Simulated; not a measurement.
# VMoS4: one candidate of a structure search, part 3 of 3

Where does this trial cell of VMoS4 go when cell and atoms are let free?

DFT PBE, scalar-relativistic, plane waves, PAW. The steps go on from the part before.

## (4) Full relaxation

The end of the coarse run is made exact in the group found at a tolerance of 0.06 Å and reduced to its primitive cell.

input.yaml reads:

```yaml
crystal:
  lattice:
    - [0.0, 3.5880645923, 3.5880645923]
    - [3.5880645923, 0.0, 3.5880645923]
    - [3.5880645923, 3.5880645923, 0.0]
  atoms:
    - { symbol: V, position: [0.25, 0.25, 0.25], spin: 2.41 }
    - { symbol: Mo, position: [0.0, 0.0, 0.0], spin: -1.35 }
    - { symbol: S, position: [0.6248739225, 0.6248739225, 0.1253782324] }
    - { symbol: S, position: [0.6248739225, 0.1253782324, 0.6248739225] }
    - { symbol: S, position: [0.1253782324, 0.6248739225, 0.6248739225] }
    - { symbol: S, position: [0.6248739225, 0.6248739225, 0.6248739225] }
basis:
  ecutwfc: 420
kpoints:
  mp_grid: { grid: [10, 10, 10] }
hamiltonian:
  xc: pbe
scf:
  occupations: { method: gaussian, width: 0.1 }
output:
  forces: true
  stress: true
  eigenvalues: true
  populations: true
  write_density: true
  write_potential: true
  elf: true
  volumetric_format: npy
magnetization:
  spin_polarized: true
relax:
  adjacent_minimum: "off"
  f_tol: 0.01
  max_steps: 80
  cell: { stress_tol: 0.05 }
```

Started as:

```sh
$ dft run input.yaml --threads 1 --pin off --max-ram 2560MiB --backend cpu --events-out ev --progress --plain --runs-dir out
```

Log:

```text
Warning: RAYON_NUM_THREADS=1 ignored (pool sized by the plan → 1); use --threads N
Engine: dft, x86_64-unknown-linux-gnu
Pseudopotentials: kind: paw
Pseudopotential: V, paw, valence charge 13, recommended cutoff 420 eV (normal), V.paw
Pseudopotential: Mo, paw, valence charge 14, recommended cutoff 420 eV (normal), Mo.paw
Pseudopotential: S, paw, valence charge 6, recommended cutoff 420 eV (normal), S.paw
Functional definition: PBE
  parameter kappa = 0.804
  parameter beta = 0.06672455060314922
  exchange = pbe_x(kappa = kappa, mu = beta*pi^2/3)
  correlation = pbe_c(beta = beta)
Crystal: 6 atoms, lattice volume = 92.387 Å³
Basis set: ecut = 420 eV, 1807 PW (Γ), exchange–correlation on 72×72×72 points (8 copies of the dense FFT grid, shifted against one another)
Bands: 34, of which v1, the nominal top of the filled ones, is band 26 counted from 1 (25 counted from 0)
Symmetry: 24 space group operations
Space group: F-43m (ITA 216), of the structure as read, at distance tolerance 4.5e-5 Å
Magnetic group: BNS 216.74 (UNI 1576), of the structure as read, at distance tolerance 4.5e-5 Å
k-points: 47 of 1000 (time reversal used)
Non-local potential: V, projectors of the file, l = 0: 3, l = 1: 2, l = 2: 3, l = 3: 1
Non-local potential: Mo, projectors of the file, l = 0: 3, l = 1: 2, l = 2: 2, l = 3: 1
Non-local potential: S, projectors of the file, l = 0: 2, l = 1: 2, l = 2: 2
PAW form: soft (Blöchl's): semilocal exchange-correlation on the pseudo side does not see the compensation charge
PAW one-centre angular grid: V, 590 points (default); XC on 64 Gauss nodes
PAW one-centre angular grid: Mo, 590 points (default); XC on 64 Gauss nodes
PAW one-centre angular grid: S, 110 points (default); XC on 64 Gauss nodes
Initial density: superposition of atomic densities (chi_scale 0.1, normalization cell, long waves kept (reshape's long-wave potential 0.00 eV rms))
Starting moments: Σ|m| = 3.76 μB on 2 of 6 sites
Initial wavefunctions: pseudopotential atomic-orbital guess
Functional: x = pbe(κ = 0.804, μ = 0.2195149727645171), c = pbe(β = 0.06672455060314922)
SCF iter   1: F=—  HF=-11469.101515 eV  |F-HF|=—  |Δ(HF+E_count)|=         —  Δρ=5.72e-2 (↑5.72e-2 ↓4.22e-2)  dr2=1.74e1  dr2_m=1.41e-1  M=1.420 μB ∫|m|=3.847 μB  β_m=0.30  ethr=3.10e-3  ⟨swp⟩=5.0  Hψ=12255  notcnv=0
Mixer restart at iter 1: flushing history
preconditioner: auto → Kerker (q_TF=auto, 2.471 Å⁻¹)  [metal: Δε(μ)=0.014 eV  Ē_g=7.289 eV  σ=0.100 eV  W_gap=0.08  n_scr=14 (ndim 8)  ℏωp=22.9 eV  f_vac=0.000  D(μ)=5.65/eV (n_scr^D=58)]
spin=Collinear: Kerker preconditioning applied to the charge; magnetization (m = ρ↑ − ρ↓) channel mixes plain (no charge-response kernel on spin).
SCF iter   2: F=—  HF=-11470.001649 eV  |F-HF|=—  |Δ(HF+E_count)|=   9.00e-1  Δρ=2.84e-2 (↑2.84e-2 ↓2.39e-2)  dr2=5.99e0  dr2_m=1.42e-2  M=1.369 μB ∫|m|=3.808 μB  β_m=0.46  ethr=3.10e-3  ⟨swp⟩=2.9  Hψ=7090  notcnv=0  defer=142
SCF iter   3: F=—  HF=-11469.420610 eV  |F-HF|=—  |Δ(HF+E_count)|=   5.81e-1  Δρ=8.86e-3 (↑8.86e-3 ↓7.09e-3)  dr2=3.71e-1  dr2_m=6.93e-3  M=1.363 μB ∫|m|=3.831 μB  β_m=0.63  ethr=3.10e-3  ⟨swp⟩=3.4  Hψ=7149  notcnv=0  defer=156
SCF iter   4: F=—  HF=-11469.381192 eV  |F-HF|=—  |Δ(HF+E_count)|=   3.94e-2  Δρ=8.10e-3 (↑8.10e-3 ↓4.81e-3)  dr2=1.56e-1  dr2_m=6.27e-3  M=1.327 μB ∫|m|=3.853 μB  β_m=0.74  ethr=7.27e-4  ⟨swp⟩=2.7  Hψ=5411  notcnv=0  defer=153
SCF iter   5: F=—  HF=-11469.503376 eV  |F-HF|=—  |Δ(HF+E_count)|=         —  Δρ=4.29e-3 (↑4.29e-3 ↓3.07e-3)  dr2=2.91e-2  dr2_m=7.37e-3  M=1.160 μB ∫|m|=3.906 μB  β_m=0.74  ethr=3.05e-4  ⟨swp⟩=2.3  Hψ=6141  notcnv=0  defer=153
Mixer restart at iter 5: flushing history
SCF iter   6: F=—  HF=-11469.510580 eV  |F-HF|=—  |Δ(HF+E_count)|=   7.20e-3  Δρ=2.35e-3 (↑2.35e-3 ↓1.79e-3)  dr2=3.13e-3  dr2_m=2.68e-3  M=1.151 μB ∫|m|=3.988 μB  β_m=0.70  ethr=5.71e-5  ⟨swp⟩=2.0  Hψ=6373  notcnv=0  defer=149
SCF iter   7: F=—  HF=-11469.509807 eV  |F-HF|=—  |Δ(HF+E_count)|=   7.73e-4  Δρ=1.06e-3 (↑9.21e-4 ↓1.06e-3)  dr2=7.01e-4  dr2_m=7.35e-4  M=1.124 μB ∫|m|=3.998 μB  β_m=0.85  ethr=6.13e-6  ⟨swp⟩=2.0  Hψ=6180  notcnv=0  defer=148
SCF iter   8: F=—  HF=-11469.509964 eV  |F-HF|=—  |Δ(HF+E_count)|=   1.57e-4  Δρ=1.13e-3 (↑1.13e-3 ↓4.48e-4)  dr2=9.04e-4  dr2_m=4.47e-4  M=1.120 μB ∫|m|=4.044 μB  β_m=0.93  ethr=1.37e-6  ⟨swp⟩=2.0  Hψ=5611  notcnv=0  defer=148
SCF iter   9: F=—  HF=-11469.509895 eV  |F-HF|=—  |Δ(HF+E_count)|=   6.90e-5  Δρ=4.07e-4 (↑1.96e-4 ↓4.07e-4)  dr2=2.17e-4  dr2_m=6.02e-5  M=1.105 μB ∫|m|=4.049 μB  β_m=0.91  ethr=1.37e-6  ⟨swp⟩=2.1  Hψ=4174  notcnv=0  defer=148
SCF iter  10: F=—  HF=-11469.509913 eV  |F-HF|=—  |Δ(HF+E_count)|=   1.81e-5  Δρ=1.53e-4 (↑1.52e-4 ↓1.53e-4)  dr2=1.13e-5  dr2_m=1.58e-5  M=1.102 μB ∫|m|=4.059 μB  β_m=0.84  ethr=4.25e-7  ⟨swp⟩=2.0  Hψ=3940  notcnv=0  defer=148
SCF iter  11: F=—  HF=-11469.509904 eV  |F-HF|=—  |Δ(HF+E_count)|=   8.95e-6  Δρ=4.70e-5 (↑3.51e-5 ↓4.70e-5)  dr2=1.59e-6  dr2_m=1.22e-6  M=1.098 μB ∫|m|=4.063 μB  β_m=0.92  ethr=2.21e-8  ⟨swp⟩=2.0  Hψ=5430  notcnv=0  defer=148
SCF iter  12: F=—  HF=-11469.509904 eV  |F-HF|=—  |Δ(HF+E_count)|=   4.55e-7  Δρ=1.90e-5 (↑1.90e-5 ↓6.91e-6)  dr2=2.49e-7  dr2_m=1.11e-7  M=1.097 μB ∫|m|=4.065 μB  β_m=0.96  ethr=3.12e-9  ⟨swp⟩=2.5  Hψ=5897  notcnv=0  defer=148
SCF iter  13: F=—  HF=-11469.509904 eV  |F-HF|=—  |Δ(HF+E_count)|=   4.22e-8  Δρ=5.11e-6 (↑5.11e-6 ↓2.89e-6)  dr2=4.12e-8  dr2_m=8.19e-9  M=1.097 μB ∫|m|=4.065 μB  β_m=0.98  ethr=4.88e-10  ⟨swp⟩=2.0  Hψ=5418  notcnv=0  defer=148
SCF iter  14: F=-11469.509904 eV  HF=-11469.509904 eV  |F-HF|=2.91e-9  |Δ(HF+E_count)|=   2.28e-9  Δρ=1.16e-6 (↑1.16e-6 ↓3.01e-7)  dr2=3.33e-9  dr2_m=2.43e-10  M=1.097 μB ∫|m|=4.065 μB  ethr=8.08e-11  ⟨swp⟩=10.2  Hψ=19526  notcnv=0
SCF 1 converged in 14 iterations: F = -11469.509904 eV  dr2 = 3.33e-9
relax step   1: F+E_penalty+E_count = -11469.50990401 eV  Δ(F+E_penalty+E_count) = +0.000e0 eV  max|allowed force component| = 3.051e-2 eV/Å  Δτ_max = 0.0000 Å  P = +0.227 GPa  Ω = 92.387 Å³  (14 SCF iters, dr2 threshold 1.00e-7 eV, accepted)
[... 15 lines left out ...]
relax step   2: F+E_penalty+E_count = -11469.51026887 eV  Δ(F+E_penalty+E_count) = -3.649e-4 eV  max|allowed force component| = 1.483e-2 eV/Å  Δτ_max = 0.0013 Å  P = +0.085 GPa  Ω = 92.577 Å³  energy of the carried Pulay correction = -2.497e-5 eV  (7 SCF iters, dr2 threshold 1.29e-7 eV, accepted)
[... 16 lines left out ...]
relax step   3: F+E_penalty+E_count = -11469.51034898 eV  Δ(F+E_penalty+E_count) = -8.010e-5 eV  max|allowed force component| = 6.180e-5 eV/Å  Δτ_max = 0.0012 Å  P = +0.002 GPa  Ω = 92.691 Å³  energy of the carried Pulay correction = -3.995e-5 eV  (10 SCF iters, dr2 threshold 1.82e-8 eV, accepted)
[... 14 lines left out ...]
relax step   4: F+E_penalty+E_count = -11469.51038345 eV  Δ(F+E_penalty+E_count) = -3.447e-5 eV  max|allowed force component| = 6.153e-5 eV/Å  Δτ_max = 0.0000 Å  P = +0.003 GPa  Ω = 92.691 Å³  stress off target by 2.67e-3 GPa  SCF on the basis re-selected at this cell (its energy is not comparable with the rows above)  (8 SCF iters)
basis re-selected at this cell: Δ(F+E_penalty+E_count) = -3.447e-5 eV, ΔP = +0.000 GPa vs the last step (what re-selecting the basis moved, of the pressure what is left beyond the Pulay correction that the steps carried, after the strain that the cell walked since its last selection, with what the two solves' SCF thresholds leave and, on support functions, any second-order correction that the steps lacked; it is no measure of the basis error at this ecutwfc). This SCF's stress stands 2.67e-3 GPa from its target on what of the cell is left free (relax.cell.stress_tol is 5.00e-2 GPa) and its largest allowed force component is 6.15e-5 eV/Å (relax.f_tol is 1.00e-2 eV/Å): within both
SCF converged after 8 iterations
Magnetization: 1.0811 μB (26.0406 up, 24.9594 down)
Absolute magnetization: 4.1073 μB (∫|ρ↑−ρ↓|, with the PAW one-centre terms)
Spin contamination: 1.2986 ħ² per cell (⟨S²⟩ above its minimum at these occupations)
Per-site moments (μB) at R_I (Å): [(2.319666727235027, 1.2286312615587034), (-1.3226560430224712, 1.228491670820204), (-0.0025894860462885205, 1.047065945976913), (-0.002589486046288392, 1.047065945976913), (-0.0025894860462884017, 1.047065945976913), (-0.002589486046288356, 1.047065945976913)]
Free energy (F): -11469.510383 eV
Harris-Foulkes:  -11469.510383 eV  (|F-HF|=3.64e-12)
Internal energy: -11469.478022 eV  (E = F + TS)
E sigma→0 (E₀):  -11469.494203 eV
Entropy (-TS):   -0.032361 eV (-5.394 meV/atom)
Fermi energy:    13.302531 eV
--- Per-component energies (eV) ---
  E_band       = -223.028026
  E_kinetic    = 1199.608929
  E_local      = -2478.370633  (includes V_loc(G=0)·N_el)
  E_nonlocal   = 223.972764
  E_hartree    = 969.059937
  E_xc         = -698.527969
  E_vxc        = -739.361047  (∫ρ·V_xc dr)
  E_paw        = -6718.566771  (= ΣΔE_a)
  E_vpaw       = -366.998227  (= ΣTr[D̂ρ^β])
  E_aug_tail   = 0.000332  (compensation charges beyond the density's cutoff)
  E_ewald      = -3966.654612
  E_smearing   = -0.032361  (= −TS)
  E_closure    = 0.000000  (closes the sum)
  Σ components = -11469.510383   (vs F -11469.510383, Δ=0.00e0)
--- Forces (eV/Å), atoms counted from 1 ---
  atom   1  V     -0.00000000    -0.00000000    -0.00000000
  atom   2  Mo     0.00000000    -0.00000000     0.00000000
  atom   3  S     -0.00006153    -0.00006153     0.00006153
  atom   4  S     -0.00006153     0.00006153    -0.00006153
  atom   5  S      0.00006153    -0.00006153    -0.00006153
  atom   6  S      0.00006153     0.00006153     0.00006153
  max |Σ_I F_I| component: 4.91e-17 eV/Å
--- Stress (GPa, compression-positive) ---
        0.002667       0.000000       0.000000
        0.000000       0.002667      -0.000000
        0.000000      -0.000000       0.002667
  P = ⅓ Tr σ = 0.0027 GPa (0.027 kbar)
--- Band table (eV; the first three rows and the last of 94) ---
  k-point 0 ↑: bands = ["-51.8726", "-47.4173", "-25.7408", "-25.7408", "-25.7408", "-21.4478", "-21.4478", "-21.4478", "-4.6585", "0.7876", "0.7876", "0.7876", "3.2116", "5.8384", "5.8384", "5.8384", "7.0832", "7.0832", "11.3584", "12.3348", "12.3348", "12.3348", "13.4734", "13.4734", "14.3534", "14.3534", "14.3534", "14.3587", "14.3587", "14.3587", "15.0027", "15.0027", "15.6343", "15.6343"]
[... 3 lines left out ...]
--- Relaxed structure (3 steps of the walk, 3 accepted, 1 SCFs on fresh bases) ---
  F+E_penalty+E_count = -11469.51038345 eV   max|allowed force component| = 6.153e-5 eV/Å   (the final SCF, on the basis selected at the relaxed cell)
  cell:  # Å, volume = 92.6915 Å³
    - [-1.5757438011729612e-32, 3.5920019436484854, 3.5920019436484854]
    - [3.5920019436484854, -1.3617381757913464e-32, 3.5920019436484854]
    - [3.5920019436484854, 3.5920019436484854, -5.961585278487839e-33]
  atoms:
    - { symbol: V, position: [0.24999999999999997, 0.24999999999999997, 0.24999999999999997] }
    - { symbol: Mo, position: [-4.615856965568177e-18, -4.6158569655681756e-18, -4.636001570820679e-18] }
    - { symbol: S, position: [0.6250781146448677, 0.6250781146448677, 0.12476565606539658] }
    - { symbol: S, position: [0.6250781146448677, 0.12476565606539658, 0.6250781146448677] }
    - { symbol: S, position: [0.12476565606539658, 0.6250781146448677, 0.6250781146448677] }
    - { symbol: S, position: [0.6250781146448677, 0.6250781146448677, 0.6250781146448677] }
--- Löwdin populations: 6 sites ---
  site symbol       q [e]    m [muB]
     0      V     12.4034     2.6232
     1     Mo     13.8844    -1.5381
     2      S      5.9963    -0.0119
     3      S      5.9963    -0.0119
     4      S      5.9963    -0.0119
     5      S      5.9963    -0.0119
  spilling = 0.014254 (of n_electrons = 51.000000)
```

Run time: 5.2 min. Hardware: 1 thread of Intel Xeon at 2.50GHz (Skylake/Cascade Lake), shared host; peak memory 0.56 GiB.

Relaxation path:

| step | energy from step 1 (eV/cell) | largest force component (eV/Å) | pressure (GPa) | volume (Å³) |
| --- | --- | --- | --- | --- |
| 1 | 0.0000 | 0.0305 | 0.23 | 92.39 |
| 2 | -0.0004 | 0.0148 | 0.09 | 92.58 |
| 3 | -0.0004 | 0.0001 | 0.00 | 92.69 |
| 4 | -0.0005 | 0.0001 | 0.00 | 92.69 |

Step 1 is the start. Step 4 repeats the geometry before it on a plane-wave basis chosen anew for that cell, so its energy need not be comparable with the rows above.

Lengths and angles in the start's conventional setting:

|  | before | after | change |
| --- | --- | --- | --- |
| a (Å) | 7.176 | 7.184 | +0.1 % |
| b (Å) | 7.176 | 7.184 | +0.1 % |
| c (Å) | 7.176 | 7.184 | +0.1 % |
| volume (Å³/atom) | 15.40 | 15.45 | +0.3 % |
| shortest distance (Å) | 2.535 | 2.538 | +0.1 % |
| space group (0.01 Å) | F-43m | F-43m | same |

Forces and stress were held to the start's 24 operations: a distortion of lower symmetry was not tested.

Site by site:

| atom | moment in the atom's sphere (μB) | Löwdin electrons |
| --- | --- | --- |
| V1 | 2.32 | 12.40 |
| Mo2 | -1.32 | 13.88 |
| S3 | 0.00 | 6.00 |
| S4 | 0.00 | 6.00 |
| S5 | 0.00 | 6.00 |
| S6 | 0.00 | 6.00 |

The Löwdin counts miss 0.73 of the 51 electrons, which the atomic orbitals do not span, so they are no charges.

The maps below are laid out on this run's own conventional cell (a, b, c = 7.184, 7.184, 7.184 Å).

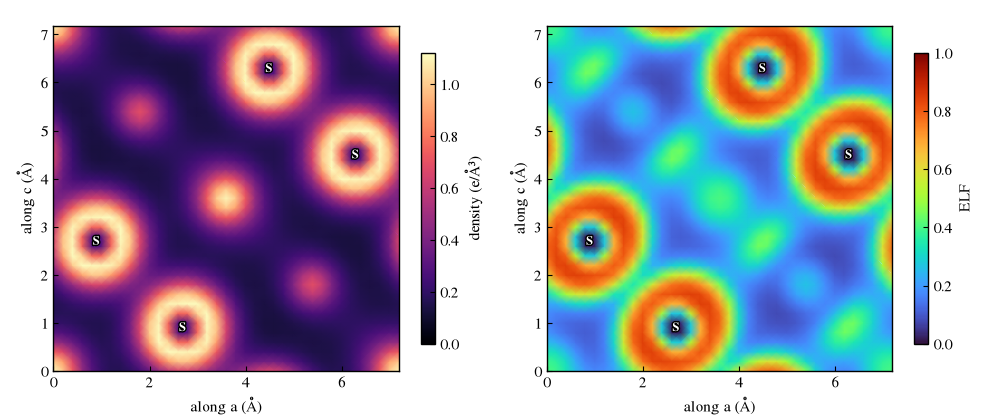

Density (left) and ELF (right) in a lattice plane of the grid's cell (edges 7.18 and 7.18 Å, at 0.125 of the third edge), which holds S. Only atoms in the plane are labelled. Both are smooth fields of the valence electrons: close to the nuclei they are not physical.

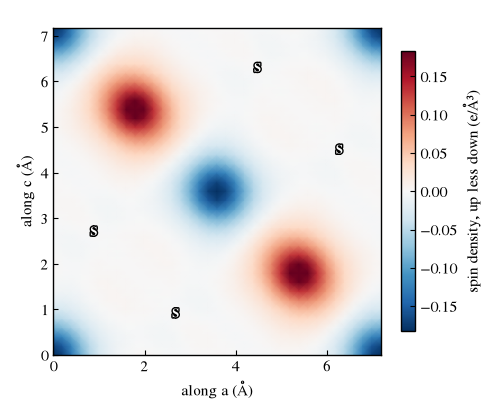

Spin density in a lattice plane of the grid's cell (edges 7.18 and 7.18 Å, at 0.125 of the third edge), which holds S.

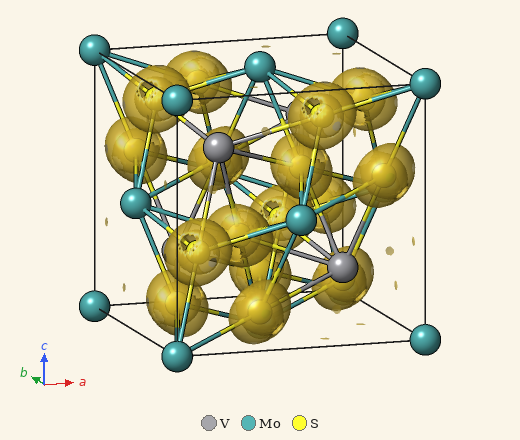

Surface of ELF = 0.79, drawn in one cell.

The highest ELF values outside the cores: 0.85 in the shell around S, 0.8 Å from S.

## (5) Outcome

The summary covers parts 1 to 3. Changes of volume or cell count from the first structure of part 1.

| quantity | value |
| --- | --- |
| symmetry at the end (tolerance 0.05 Å) | space group F-43m (No. 216) |
| conventional cell | a = 7.184 Å, b = 7.184 Å, c = 7.184 Å, α = 90.00°, β = 90.00°, γ = 90.00° |
| volume | 15.45 Å³/atom |
| energy over the elements | +1.20 eV/atom |
| gap on the mesh | none (metal) |
| total moment | 1.08 μB/cell |

What this shows: The space group F-43m (No. 216) is kept, and the volume per atom shrinks by 26.5 % from the first guess. The formation energy is positive, so the separate elements lie lower. No finished test with a distortion of lower symmetry is shown, so the end may be a saddle point. Other magnetic orders were not searched.
